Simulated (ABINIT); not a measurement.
Run report: Al2Ru, optical-spectrum calculation (part 1 of 2)

The run: optical-spectrum calculation of Al2Ru (I4/mmm, 3 atoms in the cell). Method and program: Kohn-Sham DFT of a periodic cell, LDA, PseudoDojo NC SR LDA v0.4.1 standard, no spin polarisation (ABINIT 10.8.3).

The structure derives from a Materials Project entry.

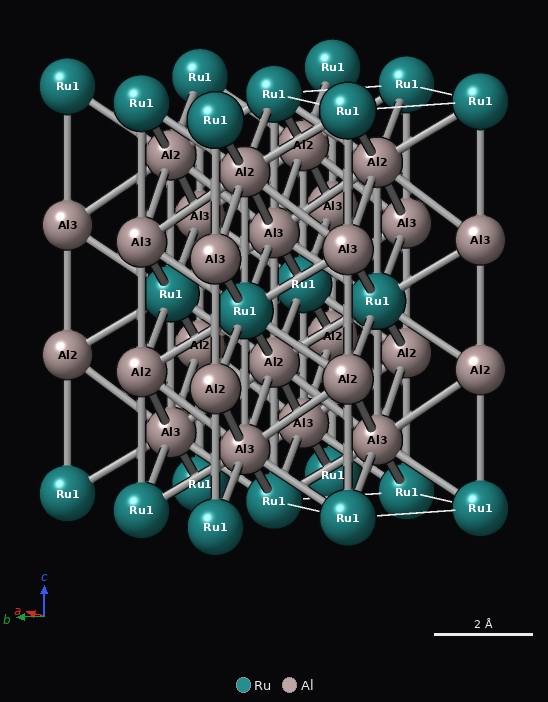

The input geometry (ball-and-stick view of the cell 2 times as large as that of the calculation, set on its symmetry axes, repeated 2 × 2 × 1, seen at an oblique angle; atoms are numbered from 1 in the order of the input).

The input
```
# Datasets
ndtset 3

# Pseudopotentials
pp_dirpath "./"
pseudos "Ru.upf, Al.upf"

# Structure
acell 9.0022144901 9.0022144901 9.0022144901
rprim
    -0.3275604579     0.3275604579     0.8862326403
     0.3275604579    -0.3275604579     0.8862326403
     0.3275604579     0.3275604579    -0.8862326403
ntypat 2
znucl 44 13
natom 3
typat 1 2 2
xred
            0.0            0.0            0.0
   0.3407978100   0.3407978100            0.0
   0.6592021900   0.6592021900            0.0

# Plane-wave basis
ecut 35.0

# k points
ngkpt 20 20 20
nshiftk 1
shiftk 0.0 0.0 0.0
istwfk *1

# Exchange and correlation
ixc 7

# Bands and occupations
occopt 6
tsmear 0.1 eV

# SCF cycle
nstep 80

# Output
iomode 3
prteig 0
prtebands 0

# Dataset 1: ground state
nband1 15
tolvrs1 1.0e-12
prtden1 1
prtwf1 0
kptopt1 1

# Dataset 2: empty bands at fixed density
iscf2 -3
getden2 1
nband2 23
nbdbuf2 4
tolwfr2 1.0e-12
nstep2 120
prtden2 0
kptopt2 1

# Dataset 3: wave functions and velocity matrix elements in the full zone
optdriver3 8
wfk_task3 "wfk_optics_fullbz"
getwfk3 2
nband3 19
kptopt3 1
prtevk3 1
inclvkb3 2
```

File optic.abi
```
&FILES
 ddkfile_1 = 'runo_DS3_1_EVK.nc',
 ddkfile_2 = 'runo_DS3_2_EVK.nc',
 ddkfile_3 = 'runo_DS3_3_EVK.nc',
 wfkfile = 'runo_DS3_WFK.nc'
/
&PARAMETERS
 broadening = 0.005512,
 domega = 0.002,
 maxomega = 0.8,
 scissor = 0.000000,
 tolerance = 0.002
/
&COMPUTATIONS
 num_lin_comp = 2,
 lin_comp = 11,33,
 num_nonlin_comp = 0
/
```

Run as:
```bash
mpirun --bind-to none -np 4 abinit run.abi > log 2>&1
optic optic.abi > optic.log 2>&1
```

What the program printed
```
.Version 10.8.3 of ABINIT
 DATASET    1 : space group I4/m m m (#139); Bravais tI (body-center tetrag.)
================================================================================
 Values of the parameters that define the memory need for DATASET  1.
     intxc =       0    ionmov =       0      iscf =       7    lmnmax =       6
     lnmax =       6     mgfft =      48  mpssoang =       3    mqgrid =    3001
     natom =       3  nloc_mem =       1    nspden =       1   nspinor =       1
    nsppol =       1      nsym =      16    n1xccc =    2501    ntypat =       2
    occopt =       6   xclevel =       1
       mpw =        2764          nfft =      110592          nkpt =         641
================================================================================
================================================================================

 DATASET    2 : space group I4/m m m (#139); Bravais tI (body-center tetrag.)
================================================================================
 Values of the parameters that define the memory need for DATASET  2.
     intxc =       0    ionmov =       0      iscf =      -3    lmnmax =       6
     lnmax =       6     mgfft =      48  mpssoang =       3    mqgrid =    3001
     natom =       3  nloc_mem =       1    nspden =       1   nspinor =       1
    nsppol =       1      nsym =      16    n1xccc =    2501    ntypat =       2
    occopt =       6   xclevel =       1
       mpw =        2764          nfft =      110592          nkpt =         641
================================================================================
================================================================================

 DATASET    3 : space group I4/m m m (#139); Bravais tI (body-center tetrag.)
================================================================================
 Values of the parameters that define the memory need for DATASET  3.
     intxc =       0    ionmov =       0      iscf =       7    lmnmax =       6
     lnmax =       6     mgfft =      48  mpssoang =       3    mqgrid =    3001
     natom =       3  nloc_mem =       1    nspden =       1   nspinor =       1
    nsppol =       1      nsym =      16    n1xccc =    2501    ntypat =       2
    occopt =       6   xclevel =       1
       mpw =        2764          nfft =      110592          nkpt =         641
================================================================================
================================================================================

--------------------------------------------------------------------------------
------------- Echo of variables that govern the present computation ------------
--------------------------------------------------------------------------------
 -outvars: echo values of preprocessed input variables --------
            acell      9.0022144901E+00  9.0022144901E+00  9.0022144901E+00 Bohr
              amu      1.01070000E+02  2.69815390E+01
             ecut      3.50000000E+01 Hartree
           getden1          0
           getden2          1
           getden3          0
           getwfk1          0
           getwfk2          0
           getwfk3          2
             iscf1          7
             iscf2         -3
             iscf3          7
                       outvar_i_n : Printing only first  50 k-points.
              ixc           7
           jdtset        1    2    3
                       outvar_i_n : Printing only first  50 k-points.
         kptrlatt       20    0    0      0   20    0      0    0   20
          kptrlen      1.17950780E+02
            natom           3
            nband1         15
            nband2         23
            nband3         19
           nbdbuf1          0
           nbdbuf2          4
           nbdbuf3          0
           ndtset           3
            ngfft          48      48      48
             nkpt         641
            nstep1         80
            nstep2        120
            nstep3         80
             nsym          16
           ntypat           2
                       prtocc : prtvol=0, do not print more k-points.
                       prtocc : prtvol=0, do not print more k-points.
                       prtocc : prtvol=0, do not print more k-points.
           occopt           6
        optdriver1          0
        optdriver2          0
        optdriver3          8
           prtden1          1
           prtden2          0
           prtden3          1
        prtebands           0
           prteig           0
           prtevk1          0
           prtevk2          0
           prtevk3          1
            prtwf1          0
            prtwf2          1
            prtwf3          1
            rprim     -3.2756045790E-01  3.2756045790E-01  8.8623264030E-01
                       3.2756045790E-01 -3.2756045790E-01  8.8623264030E-01
                       3.2756045790E-01  3.2756045790E-01 -8.8623264030E-01
          spgroup         139
           tolvrs1     1.00000000E-12
           tolvrs2     0.00000000E+00
           tolvrs3     0.00000000E+00
           tolwfr1     0.00000000E+00
           tolwfr2     1.00000000E-12
           tolwfr3     0.00000000E+00
           tsmear      3.67493222E-03 Hartree
            typat      1  2  2
         wfk_task1          0
         wfk_task2          0
         wfk_task3          7
                       outvars : Printing only first  50 k-points.
           xangst      0.0000000000E+00  0.0000000000E+00  0.0000000000E+00
                      -1.2064951244E-16  1.2371156439E-16  2.8775641965E+00
                      -1.7219468337E-17  2.3142368333E-17  5.5660469773E+00
            xcart      0.0000000000E+00  0.0000000000E+00  0.0000000000E+00
                      -2.2799453574E-16  2.3378097530E-16  5.4378082412E+00
                      -3.2540079190E-17  4.3732738054E-17  1.0518304391E+01
             xred      0.0000000000E+00  0.0000000000E+00  0.0000000000E+00
                       3.4079781000E-01  3.4079781000E-01  9.8116172815E-19
                       6.5920219000E-01  6.5920219000E-01  1.8978524538E-18
            znucl       44.00000   13.00000

================================================================================

 chkinp: Checking input parameters for consistency, jdtset=   1.

 chkinp: Checking input parameters for consistency, jdtset=   2.

 chkinp: Checking input parameters for consistency, jdtset=   3.

================================================================================
== DATASET  1 ==================================================================

--- !DatasetInfo
iteration_state: {dtset: 1, }
dimensions: {natom: 3, nkpt: 641, mband: 15, nsppol: 1, nspinor: 1, nspden: 1, mpw: 2764, }
cutoff_energies: {ecut:  35.0, pawecutdg:  -1.0, }
electrons: {nelect:   2.20000000E+01, charge:   0.00000000E+00, occopt:   6.00000000E+00, tsmear:   3.67493222E-03, }
meta: {optdriver: 0, ionmov: 0, optcell: 0, iscf: 7, paral_kgb: 0, }
...

 Exchange-correlation functional for the present dataset will be:
  LDA: Perdew-Wang 92 LSD fit to Ceperley-Alder data - ixc=7
  J.P.Perdew and Y.Wang, PRB 45, 13244 (1992)

 Real(R)+Recip(G) space primitive vectors, cartesian coordinates (Bohr,Bohr^-1):
 R(1)= -2.9487695  2.9487695  7.9780563  G(1)=  0.0000000  0.1695623  0.0626719
 R(2)=  2.9487695 -2.9487695  7.9780563  G(2)=  0.1695623  0.0000000  0.0626719
 R(3)=  2.9487695  2.9487695 -7.9780563  G(3)=  0.1695623  0.1695623  0.0000000
 Unit cell volume ucvol=  2.7748451E+02 bohr^3
 Angles (23,13,12)=  1.41758456E+02  1.41758456E+02  5.51928116E+01 degrees

 getcut: wavevector=  0.0000  0.0000  0.0000  ngfft=  48  48  48
         ecut(hartree)=     35.000   => boxcut(ratio)=   2.00236

--- Pseudopotential description ------------------------------------------------
- pspini: atom type   1  psp file is ./Ru.upf
  44.00000  16.00000  180309                  znucl, zion, pspdat
12 -1012 2 -1 1548                            pspcod,pspxc,lmax,lloc,mmax
     nproj     2     2     2

- pspini: atom type   2  psp file is ./Al.upf
  13.00000   3.00000  180309                  znucl, zion, pspdat
12 -1012 2 -1 1854                            pspcod,pspxc,lmax,lloc,mmax
     nproj     2     2     2

   4.71982979E+02                                ecore*ucvol(ha*bohr**3)
--------------------------------------------------------------------------------

================================================================================

--- !BeginCycle
iteration_state: {dtset: 1, }
solver: {iscf: 7, nstep: 80, nline: 4, wfoptalg: 0, }
tolerances: {tolvrs: 1.00E-12, }
...

     iter   Etot(hartree)      deltaE(h)  residm     vres2
 ETOT  1  -105.67953501407    -1.057E+02 2.033E-01 1.301E+03
 ETOT  2  -104.93442543938     7.451E-01 1.182E-01 1.046E+04
 ETOT  3  -105.92432458762    -9.899E-01 6.864E-02 8.700E+01
 ETOT  4  -105.93251242885    -8.188E-03 6.612E-02 5.969E-01
 ETOT  5  -105.93253562518    -2.320E-05 7.268E-03 3.134E-01
 ETOT  6  -105.93255945118    -2.383E-05 7.613E-03 5.017E-02
 ETOT  7  -105.93256436314    -4.912E-06 2.360E-03 1.224E-03
 ETOT  8  -105.93256448481    -1.217E-07 2.264E-03 4.149E-06
 ETOT  9  -105.93256448518    -3.752E-10 1.992E-03 1.926E-07
 ETOT 10  -105.93256448519    -6.196E-12 6.561E-04 1.780E-08
 ETOT 11  -105.93256448519    -6.835E-12 9.889E-04 4.237E-11
 ETOT 12  -105.93256448519     2.373E-12 3.245E-04 1.541E-12
 ETOT 13  -105.93256448520    -6.636E-12 3.449E-04 2.980E-15

 At SCF step   13       vres2   =  2.98E-15 < tolvrs=  1.00E-12 =>converged.

 Cartesian components of stress tensor (hartree/bohr^3)
  sigma(1 1)=  1.97991200E-04  sigma(3 2)=  0.00000000E+00
  sigma(2 2)=  1.97991200E-04  sigma(3 1)=  0.00000000E+00
  sigma(3 3)=  2.41229536E-04  sigma(2 1)=  0.00000000E+00

--- !ResultsGS
iteration_state: {dtset: 1, }
comment   : Summary of ground state results
lattice_vectors:
- [ -2.9487695,   2.9487695,   7.9780563, ]
- [  2.9487695,  -2.9487695,   7.9780563, ]
- [  2.9487695,   2.9487695,  -7.9780563, ]
lattice_lengths: [   9.00221,    9.00221,    9.00221, ]
lattice_angles: [141.758, 141.758,  55.193, ] # degrees, (23, 13, 12)
lattice_volume:   2.7748451E+02
convergence: {deltae: -6.636E-12, res2:  2.980E-15, residm:  3.449E-04, diffor: null, }
etotal    :  -1.05932564E+02
entropy   :   0.00000000E+00
fermie    :   4.34182912E-01
cartesian_stress_tensor: # hartree/bohr^3
- [  1.97991200E-04,   0.00000000E+00,   0.00000000E+00, ]
- [  0.00000000E+00,   1.97991200E-04,   0.00000000E+00, ]
- [  0.00000000E+00,   0.00000000E+00,   2.41229536E-04, ]
pressure_GPa:  -6.2491E+00
xred      :
- [  0.0000E+00,   0.0000E+00,   0.0000E+00, Ru]
- [  3.4080E-01,   3.4080E-01,   9.8116E-19, Al]
- [  6.5920E-01,   6.5920E-01,   1.8979E-18, Al]
cartesian_forces: # hartree/bohr
- [ -1.96095747E-19,  -5.15354576E-20,  -0.00000000E+00, ]
- [  4.23983570E-19,  -1.16617962E-18,   2.53301893E-03, ]
- [ -2.27887822E-19,   1.21771507E-18,  -2.53301893E-03, ]
force_length_stats: {min:   2.02754644E-19, max:   2.53301893E-03, mean:   1.68867929E-03, }
...
```

The ABINIT run behind this (3 atoms in its input) took 12 min on 4 MPI ranks of Intel Xeon Platinum 8488C (Sapphire Rapids). The host was shared with other jobs, which can slow a run.
